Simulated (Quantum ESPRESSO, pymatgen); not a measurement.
# Lattice constants of NbB₂: measured and computed

NbB₂, hexagonal, space group P6/mmm (No. 191); a = 3.110 Å and c = 3.270 Å, as measured (doi:10.1016/0022-5088(88)90219-6). The cell and the atoms were relaxed at zero pressure with six functionals in Quantum ESPRESSO.

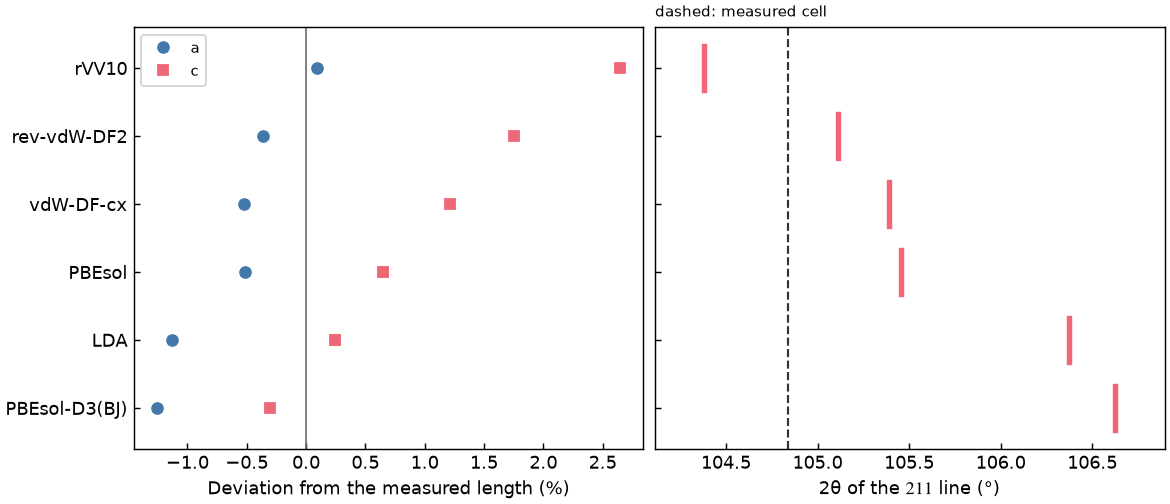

vdW-DF-cx comes closest to the measured volume (+0.2 %); PBEsol-D3(BJ) gives the smallest cell (−2.8 %) and rVV10 the largest (+2.8 %). The dispersion correction in PBEsol-D3(BJ) makes the cell's volume 2.4 % smaller than with PBEsol alone. In a powder pattern that matters: with Cu Kα₁ radiation (1.5406 Å) the (211) line stands at 104.84° for the measured cell and between 104.38° and 106.63° for the computed ones. The computed cells leave out thermal expansion and zero-point motion, which usually make a real cell slightly larger; the temperature of the measurement isn't recorded.

| functional | a (Å) | c (Å) | volume (%) |
| --- | --- | --- | --- |
| measured | 3.110 | 3.270 |  |
| PBEsol-D3(BJ) | 3.071 | 3.260 | −2.8 |
| LDA | 3.075 | 3.278 | −2.0 |
| PBEsol | 3.094 | 3.291 | −0.4 |
| vdW-DF-cx | 3.094 | 3.310 | +0.2 |
| rev-vdW-DF2 | 3.099 | 3.327 | +1.0 |
| rVV10 | 3.113 | 3.357 | +2.8 |

What the underlying runs cost (NbB2), on shared hosts:

| program | run | level | atoms | k-mesh | cutoff | hardware | wall time |
| --- | --- | --- | --- | --- | --- | --- | --- |
| pymatgen | X-ray powder pattern | – | – | – | – | 3 threads of Intel Xeon at 2.80GHz (Skylake/Cascade Lake) | 2.4 s |
| Quantum ESPRESSO's pw.x | cell relaxation | PBEsol | 3 | 12×12×10 | 544.2 eV | 3 MPI ranks of Intel Xeon at 2.80GHz (Skylake/Cascade Lake) | 42 s |
| Quantum ESPRESSO's pw.x | cell relaxation | LDA | 3 | 12×12×10 | 544.2 eV | 3 MPI ranks of Intel Xeon at 2.80GHz (Skylake/Cascade Lake) | 48 s |
| Quantum ESPRESSO's pw.x | cell relaxation | PBEsol-D3(BJ) | 3 | 12×12×10 | 544.2 eV | 3 MPI ranks of Intel Xeon at 2.80GHz (Skylake/Cascade Lake) | 77 s |
| Quantum ESPRESSO's pw.x | cell relaxation | vdW-DF-cx | 3 | 12×12×10 | 544.2 eV | 3 MPI ranks of Intel Xeon at 2.80GHz (Skylake/Cascade Lake) | 84 s |
| Quantum ESPRESSO's pw.x | cell relaxation | rVV10 | 3 | 12×12×10 | 544.2 eV | 3 MPI ranks of Intel Xeon at 2.80GHz (Skylake/Cascade Lake) | 61 s |
| Quantum ESPRESSO's pw.x | cell relaxation | rev-vdW-DF2 | 3 | 12×12×10 | 544.2 eV | 3 MPI ranks of Intel Xeon at 2.80GHz (Skylake/Cascade Lake) | 84 s |

[This study's Quantum ESPRESSO runs used version 7.5.]
